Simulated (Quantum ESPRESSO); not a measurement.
# Monolayer T-TaS2, strain +2 %: surface electronic structure, part 2 of 3

Aim: the bands that angle-resolved photoemission would see on monolayer T-TaS2, strain +2 %, and the vacuum level. The plain 1×1 cell leaves out the charge-density wave that the real sheet forms. Spin–orbit coupling is left out of the bands unless a step names it.

Quantum ESPRESSO 7.5; DFT, PBEsol, plane waves, ultrasoft GBRV pseudopotentials, scalar-relativistic.

So far: Set-up; Relaxation.

### Step 3. Self-consistent run

The self-consistent run comes first.

Contents of scf.in:

```
&control
  calculation = 'scf'
  prefix = 'pes'
  outdir = './tmp'
  pseudo_dir = './pp'
  tprnfor = .true.
/
&system
  ibrav = 0
  nat = 3
  ntyp = 2
  ecutwfc = 40.0
  ecutrho = 200.0
  occupations = 'smearing'
  nbnd = 21
  smearing = 'fd'
  degauss = 0.00147
  nspin = 2
  starting_magnetization(2) = -0.046
/
&electrons
  conv_thr = 1.8e-08
  mixing_beta = 0.3
  electron_maxstep = 120
  mixing_mode = 'local-TF'
/
ATOMIC_SPECIES
S 32.0600 s_pbesol_v1.4.uspp.F.UPF
Ta 180.9479 ta_pbesol_v1.uspp.F.UPF
CELL_PARAMETERS angstrom
 3.416999890 0.000000000 0.000000000
 -1.708499950 2.959207330 0.000000000
 0.000000000 0.000000000 17.929999630
ATOMIC_POSITIONS crystal
S 0.333333330 0.666666670 0.582443940
Ta 0.000000000 0.000000000 0.500000000
S 0.666666670 0.333333330 0.417556060
K_POINTS automatic
12 12 1 0 0 0
```

Command:

```
$ OMP_NUM_THREADS=1 mpirun -n 4 pw.x -nk 4 -in scf.in > scf.out
```

The program printed:

```text
[banner, memory and clock lines left out]
Program PWSCF v.7.5 starts

          URL

     Message from routine setup:
     using ibrav=0 with symmetry is DISCOURAGED, use correct ibrav instead

     G-vector sticks info

     bravais-lattice index     =            0
     lattice parameter (alat)  =       6.4572  a.u.
     unit-cell volume          =    1223.4810 (a.u.)^3
     number of atoms/cell      =            3
     number of atomic types    =            2
     number of electrons       =        25.00
     number of Kohn-Sham states=           21
     kinetic-energy cutoff     =      40.0000  Ry
     charge density cutoff     =     200.0000  Ry
     scf convergence threshold =      1.8E-08
     mixing beta               =       0.3000
     number of iterations used =            8  local-TF  mixing
     Exchange-correlation= SLA  PW   PSX  PSC
                           (   1   4  10   8   0   0   0)

     celldm(1)=   6.457194  celldm(2)=   0.000000  celldm(3)=   0.000000
     celldm(4)=   0.000000  celldm(5)=   0.000000  celldm(6)=   0.000000

     crystal axes: (cart. coord. in units of alat)
               a(1) = (   1.000000   0.000000   0.000000 )
               a(2) = (  -0.500000   0.866025   0.000000 )
               a(3) = (   0.000000   0.000000   5.247293 )

     reciprocal axes: (cart. coord. in units 2 pi/alat)
               b(1) = (  1.000000  0.577351 -0.000000 )
               b(2) = (  0.000000  1.154701  0.000000 )
               b(3) = (  0.000000 -0.000000  0.190574 )

     PseudoPot. # 1 for S  read from file:
     ./pp/s_pbesol_v1.4.uspp.F.UPF
     Pseudo is Ultrasoft + core correction, Zval =  6.0
     Generated by new atomic code, or converted to UPF format
     Using radial grid of  907 points,  6 beta functions with:
                l(1) =   0
                l(2) =   0
                l(3) =   1
                l(4) =   1
                l(5) =   2
                l(6) =   2
     Q(r) pseudized with  8 coefficients,  rinner =    1.300   1.300   1.300
                                                       1.300   1.300

     PseudoPot. # 2 for Ta read from file:
     ./pp/ta_pbesol_v1.uspp.F.UPF
     Pseudo is Ultrasoft + core correction, Zval = 13.0
     Generated by new atomic code, or converted to UPF format
     Using radial grid of  921 points,  7 beta functions with:
                l(1) =   0
                l(2) =   0
                l(3) =   1
                l(4) =   1
                l(5) =   2
                l(6) =   2
                l(7) =   3
     Q(r) pseudized with  6 coefficients,  rinner =    1.300   1.300   1.300
                                                       1.300   1.300   1.300
                                                       1.300

     atomic species   valence    mass     pseudopotential
     S                 6.00    32.06000     S ( 1.00)
     Ta               13.00   180.94790     Ta( 1.00)

     Starting magnetic structure
     atomic species   magnetization
     S               0.000
     Ta             -0.046

     12 Sym. Ops., with inversion, found

   Cartesian axes

     site n.     atom                  positions (alat units)
         1        S      tau(   1) = (  -0.0000000   0.5773500   3.0562540  )
         2        Ta     tau(   2) = (   0.0000000   0.0000000   2.6236465  )
         3        S      tau(   3) = (   0.5000000   0.2886750   2.1910390  )

     number of k points=    19  Fermi-Dirac smearing, width (Ry)=  0.0015
                       cart. coord. in units 2pi/alat
        k(    1) = (   0.0000000   0.0000000   0.0000000), wk =   0.0069444
        k(    2) = (   0.0000000   0.0962251   0.0000000), wk =   0.0416667
        k(    3) = (   0.0000000   0.1924502   0.0000000), wk =   0.0416667
        k(    4) = (   0.0000000   0.2886753   0.0000000), wk =   0.0416667
        k(    5) = (   0.0000000   0.3849004   0.0000000), wk =   0.0416667
        k(    6) = (   0.0000000   0.4811254   0.0000000), wk =   0.0416667
        k(    7) = (   0.0000000  -0.5773505   0.0000000), wk =   0.0208333
        k(    8) = (   0.0833333   0.1443376   0.0000000), wk =   0.0416667
        k(    9) = (   0.0833333   0.2405627   0.0000000), wk =   0.0833333
        k(   10) = (   0.0833333   0.3367878   0.0000000), wk =   0.0833333
        k(   11) = (   0.0833333   0.4330129   0.0000000), wk =   0.0833333
        k(   12) = (   0.0833333   0.5292380   0.0000000), wk =   0.0833333
        k(   13) = (   0.1666667   0.2886753   0.0000000), wk =   0.0416667
        k(   14) = (   0.1666667   0.3849004   0.0000000), wk =   0.0833333
        k(   15) = (   0.1666667   0.4811254   0.0000000), wk =   0.0833333
        k(   16) = (   0.1666667   0.5773505   0.0000000), wk =   0.0416667
        k(   17) = (   0.2500000   0.4330129   0.0000000), wk =   0.0416667
        k(   18) = (   0.2500000   0.5292380   0.0000000), wk =   0.0833333
        k(   19) = (   0.3333333   0.5773505   0.0000000), wk =   0.0138889

     Dense  grid:    58659 G-vectors     FFT dimensions: (  30,  30, 160)

     Smooth grid:    41723 G-vectors     FFT dimensions: (  25,  25, 144)

     Generating pointlists ...
     new r_m :   0.2976 (alat units)  1.9216 (a.u.) for type    1
     new r_m :   0.2976 (alat units)  1.9216 (a.u.) for type    2

     Initial potential from superposition of free atoms

     starting charge      24.9989, renormalised to      25.0000

     negative rho (up, down):  4.350E-02 4.772E-02
     Starting wfcs are   21 randomized atomic wfcs

     per-process dynamical memory:    72.0 Mb

     Self-consistent Calculation

     iteration #  1     ecut=    40.00 Ry     beta= 0.30
     Davidson diagonalization with overlap
     ethr =  1.00E-02,  avg # of iterations =  8.1

     Threshold (ethr) on eigenvalues was too large:
     Diagonalizing with lowered threshold

     Davidson diagonalization with overlap
     ethr =  5.25E-04,  avg # of iterations =  3.4

     negative rho (up, down):  4.402E-02 4.706E-02

     total energy              =    -190.02379153 Ry
     estimated scf accuracy    <       0.13822075 Ry

     total magnetization       =    -0.18 Bohr mag/cell
     absolute magnetization    =     0.20 Bohr mag/cell

     iteration #  2     ecut=    40.00 Ry     beta= 0.30
     Davidson diagonalization with overlap
     ethr =  5.53E-04,  avg # of iterations =  1.0

     negative rho (up, down):  4.589E-02 4.620E-02

     total energy              =    -189.99478801 Ry
     estimated scf accuracy    <       0.07390743 Ry

     total magnetization       =    -0.14 Bohr mag/cell
[...]
Davidson diagonalization with overlap
     ethr =  4.63E-08,  avg # of iterations =  3.1

     negative rho (up, down):  4.758E-02 4.759E-02

     total energy              =    -190.00520263 Ry
     estimated scf accuracy    <       0.00000097 Ry

     total magnetization       =     0.01 Bohr mag/cell
     absolute magnetization    =     0.01 Bohr mag/cell

     iteration # 12     ecut=    40.00 Ry     beta= 0.30
     Davidson diagonalization with overlap
     ethr =  3.89E-09,  avg # of iterations =  3.9

     negative rho (up, down):  4.760E-02 4.760E-02

     total energy              =    -190.00520300 Ry
     estimated scf accuracy    <       0.00000030 Ry

     total magnetization       =     0.01 Bohr mag/cell
     absolute magnetization    =     0.01 Bohr mag/cell

     iteration # 13     ecut=    40.00 Ry     beta= 0.30
     Davidson diagonalization with overlap
     ethr =  1.20E-09,  avg # of iterations =  1.8

     negative rho (up, down):  4.760E-02 4.761E-02

     total energy              =    -190.00520319 Ry
     estimated scf accuracy    <       0.00000006 Ry

     total magnetization       =     0.01 Bohr mag/cell
     absolute magnetization    =     0.01 Bohr mag/cell

     iteration # 14     ecut=    40.00 Ry     beta= 0.30
     Davidson diagonalization with overlap
     ethr =  2.52E-10,  avg # of iterations =  3.3

     negative rho (up, down):  4.760E-02 4.760E-02

     Magnetic moment per site  (integrated on atomic sphere of radius R)
     atom   1 (R=0.298)  charge=  4.3140  magn=  0.0000
     atom   2 (R=0.298)  charge=  9.5514  magn=  0.0025
     atom   3 (R=0.298)  charge=  4.3140  magn=  0.0000

     End of self-consistent calculation

 ------ SPIN UP ------------

          k = 0.0000 0.0000 0.0000 (  5289 PWs)   bands (ev):

   -69.0718 -35.4957 -35.4957 -35.4916 -14.8745 -13.2814  -6.2811  -4.3016
    -4.3016  -2.6473  -1.0841  -1.0841  -0.1859  -0.1859   0.4577   3.9380
     3.9380   4.1285   4.5393   4.9053   5.0841

          k = 0.0000 0.0962 0.0000 (  5281 PWs)   bands (ev):

   -69.0711 -35.5120 -35.4995 -35.4886 -14.7741 -13.2769  -6.1661  -4.5601
    -4.2477  -2.4103  -1.8566  -1.4806  -0.0718   0.2466   0.6959   3.5406
     3.8878   4.3253   4.7141   5.1172   5.6052

          k = 0.0000 0.1925 0.0000 (  5255 PWs)   bands (ev):

   -69.0694 -35.5567 -35.5096 -35.4801 -14.4899 -13.2636  -5.8493  -4.9893
    -4.1228  -3.1220  -2.1091  -2.0055  -0.2731   0.8643   1.1540   3.1357
     3.8436   4.7710   5.1526   5.6628   6.4633

          k = 0.0000 0.2887 0.0000 (  5251 PWs)   bands (ev):

   -69.0669 -35.6171 -35.5237 -35.4685 -14.0783 -13.2349  -5.5902  -5.1501
    -4.2964  -4.0332  -2.3285  -2.1664  -0.6272   1.3399   1.5724   3.3290
     3.9525   5.3787   5.7305   6.3357   6.5168

          k = 0.0000 0.3849 0.0000 (  5225 PWs)   bands (ev):

   -69.0645 -35.6766 -35.5376 -35.4569 -13.6729 -13.1427  -5.9918  -5.1539
    -4.5211  -4.0656  -2.5906  -2.3955  -0.9063   1.6726   1.9643   4.0895
     4.1820   5.4653   6.0902   6.2023   6.7941

          k = 0.0000 0.4811 0.0000 (  5202 PWs)   bands (ev):

   -69.0628 -35.7196 -35.5476 -35.4484 -13.4828 -12.9104  -6.6428  -5.0998
    -4.2861  -4.1547  -2.9370  -2.3380  -1.0560   1.9200   2.3230   4.3829
     4.6696   5.1624   5.3662   7.1422   7.4894

          k = 0.0000-0.5774 0.0000 (  5190 PWs)   bands (ev):

   -69.0621 -35.7351 -35.5514 -35.4453 -13.4489 -12.7711  -6.9193  -4.9353
    -4.3919  -4.1963  -2.9504  -2.3032  -1.1090   2.0252   2.4837   4.4587
     4.5880   4.7481   5.9950   6.9645   8.1721

          k = 0.0833 0.1443 0.0000 (  5257 PWs)   bands (ev):

   -69.0699 -35.5417 -35.5073 -35.4827 -14.5814 -13.2683  -5.9461  -4.8793
    -4.1767  -2.6519  -2.2080  -2.0231   0.0944   0.4078   1.1152   3.2968
     3.6955   4.6397   5.0169   5.5033   6.3189

          k = 0.0833 0.2406 0.0000 (  5264 PWs)   bands (ev):

[...]
3.6379   5.1443   5.5479   6.0879   7.1216

          k = 0.0833 0.3368 0.0000 (  5244 PWs)   bands (ev):

[...]
4.1144   5.8113   6.1031   6.5718   6.7670

          k = 0.0833 0.4330 0.0000 (  5223 PWs)   bands (ev):

[...]
4.8398   5.4649   5.9775   6.7486   7.3095

          k = 0.0833 0.5292 0.0000 (  5202 PWs)   bands (ev):

[...]
4.7817   5.2552   5.9099   7.5051   7.7590

          k = 0.1667 0.2887 0.0000 (  5239 PWs)   bands (ev):

[...]
4.0393   5.7106   6.1527   6.6548   7.0264

          k = 0.1667 0.3849 0.0000 (  5218 PWs)   bands (ev):

[...]
4.7721   6.2540   6.5686   6.8439   7.1711

          k = 0.1667 0.4811 0.0000 (  5197 PWs)   bands (ev):

[...]
5.0858   5.9427   6.3966   7.2966   7.7776

          k = 0.1667 0.5774 0.0000 (  5212 PWs)   bands (ev):

[...]
4.8408   5.9912   6.2776   7.9128   8.2522

          k = 0.2500 0.4330 0.0000 (  5192 PWs)   bands (ev):

[...]
------ SPIN DOWN ----------

[...]
k = 0.0000-0.5774 0.0000 (  5190 PWs)   bands (ev):

[...]
k = 0.0833 0.5292 0.0000 (  5202 PWs)   bands (ev):

[...]
4.7832   5.2565   5.9114   7.5060   7.7594

          k = 0.1667 0.2887 0.0000 (  5239 PWs)   bands (ev):

[...]
4.0407   5.7108   6.1531   6.6551   7.0280

          k = 0.1667 0.3849 0.0000 (  5218 PWs)   bands (ev):

[...]
4.7735   6.2547   6.5694   6.8450   7.1723

          k = 0.1667 0.4811 0.0000 (  5197 PWs)   bands (ev):

[...]
5.0873   5.9440   6.3981   7.2970   7.7778

          k = 0.1667 0.5774 0.0000 (  5212 PWs)   bands (ev):

   -69.0597 -35.7126 -35.5871 -35.4398 -13.2756 -12.8309  -6.5343  -5.2192
    -4.3272  -4.0426  -3.6649  -3.0429  -0.0269   1.8895   2.0457   3.7118
     4.8422   5.9926   6.2793   7.9135   8.2528

          k = 0.2500 0.4330 0.0000 (  5192 PWs)   bands (ev):

   -69.0603 -35.6872 -35.5956 -35.4424 -13.1371 -13.1294  -5.9491  -5.4249
    -4.4352  -4.0055  -3.9959  -2.9196   0.5849   1.0129   2.2224   3.3275
     5.1386   6.4167   6.9320   7.0524   7.6568

          k = 0.2500 0.5292 0.0000 (  5208 PWs)   bands (ev):

   -69.0594 -35.6895 -35.6206 -35.4381 -13.1151 -12.9272  -6.0795  -5.3924
    -4.8088  -3.9367  -3.8036  -3.2433   0.5822   1.4364   1.9420   3.5991
     4.7880   6.3572   7.0218   7.7115   8.6466

          k = 0.3333 0.5774 0.0000 (  5214 PWs)   bands (ev):

   -69.0591 -35.6602 -35.6601 -35.4365 -12.9821 -12.9821  -5.6430  -5.4482
    -5.4482  -3.7169  -3.7169  -3.5427   0.8897   1.5263   1.5263   4.1351
     4.1351   6.3524   8.0568   8.0569   8.1099

     the Fermi energy is    -0.1170 ev

!    total energy              =    -190.00520330 Ry
     estimated scf accuracy    <          6.9E-09 Ry
     smearing contrib. (-TS)   =      -0.00022027 Ry
     internal energy E=F+TS    =    -190.00498303 Ry

     The total energy is F=E-TS. E is the sum of the following terms:
     one-electron contribution =    -769.12323424 Ry
     hartree contribution      =     384.32146944 Ry
     xc contribution           =     -58.71532950 Ry
     ewald contribution        =     253.51211126 Ry

     total magnetization       =     0.00 Bohr mag/cell
     absolute magnetization    =     0.01 Bohr mag/cell

     convergence has been achieved in  14 iterations

     negative rho (up, down):  4.760E-02 4.760E-02

     Forces acting on atoms (cartesian axes, Ry/au):

     atom    1 type  1   force =     0.00000000    0.00000000    0.00820864
     atom    2 type  2   force =     0.00000000    0.00000000    0.00000000
     atom    3 type  1   force =     0.00000000   -0.00000000   -0.00820864

     Total force =     0.011609     Total SCF correction =     0.000070

     XML data file, charge density, pseudopotentials, collected wavefunctions

                                        0.00s GPU  (     816 calls)
```

Elapsed: 81 s, on 4 MPI ranks of Intel Xeon at 2.50GHz (Skylake/Cascade Lake), shared host.

Numbers from this step:

```
free energy            : -2585.1525 eV
Fermi energy           : -0.1170 eV
absolute magnetization : 0.01 μB
site moments           : 0, 0.0025, 0 μB
```

### Step 4. Planar potential and vacuum level

pp.x writes the bare plus Hartree potential and average.x takes its planar mean, whose flat part in the vacuum is the vacuum level.

Contents of pp.in:

```
&inputpp
  prefix = 'pes'
  outdir = './tmp'
  filplot = 'v.dat'
  plot_num = 11
/
```

Contents of average.in:

```
1
v.dat
1.0
400
3
3.779
```

Command:

```
$ OMP_NUM_THREADS=1 pp.x -in pp.in > pp.out
$ OMP_NUM_THREADS=1 average.x < average.in > average.out
```

The program printed:

```text
[banner, memory and clock lines left out]
Program POST-PROC v.7.5 starts

          URL

     ./tmp/pes.save/

     IMPORTANT: XC functional enforced from input :
     Exchange-correlation= PBESOL
                           (   1   4  10   8   0   0   0)
     Any further DFT definition will be discarded
     Please, verify this is what you really want

     G-vector sticks info

     negative rho (up, down):  4.760E-02 4.760E-02

     Calling punch_plot, plot_num =  11
     Writing data to file  v.dat
     Message from routine chdens:
     namelist plot not found or invalid, exiting

Note: The following floating-point exceptions are signalling: IEEE_DENORMAL
```

It took 5.2 s on 1 MPI rank.

This step gave:

* work function, upper face: 5.073 eV
* work function, lower face: 5.073 eV

From the Fermi level. Planar mean, electrostatic potential against z:

| z (Å) | planar mean, electrostatic potential (eV) |
| --- | --- |
| 0 | 5.07 |
| 1 | 5.07 |
| 2 | 5.07 |
| 3 | 5.07 |
| 4 | 5.07 |
| 5 | 5.06 |
| 6 | 4.69 |
| 7 | -3.91 |
| 8 | -7.90 |
| 9 | -6.99 |
| 10 | -8.66 |
| 11 | -2.34 |
| 12 | 4.76 |
| 13 | 5.06 |
| 14 | 5.07 |
| 15 | 5.07 |
| 16 | 5.07 |
| 17 | 5.07 |

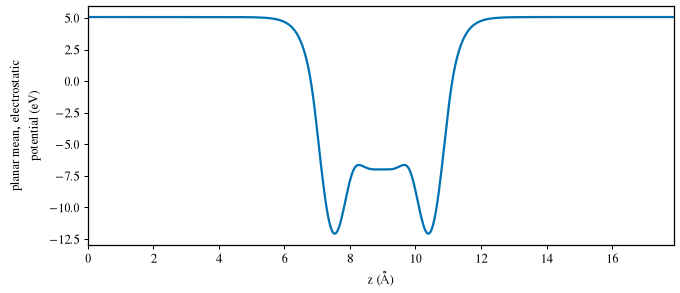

Planar mean, electrostatic potential against z.

(Continued in part 3 of 3.)

[Logs are printed without paths, hosts, clocks, repeated set-up lines and the standing remarks that a program may print on its own settings, such as how far it seeks lower states.]

[Hosts, paths, dates, database ids (printed as entryN), source tags and the programs' standing remarks are cut or masked in the printed files.]

[Maps of the electrostatic potential energy from the unnamed code leave out the sawtooth potential of an applied field or a dipole correction, so their vacuum need not be flat; work functions include it.]
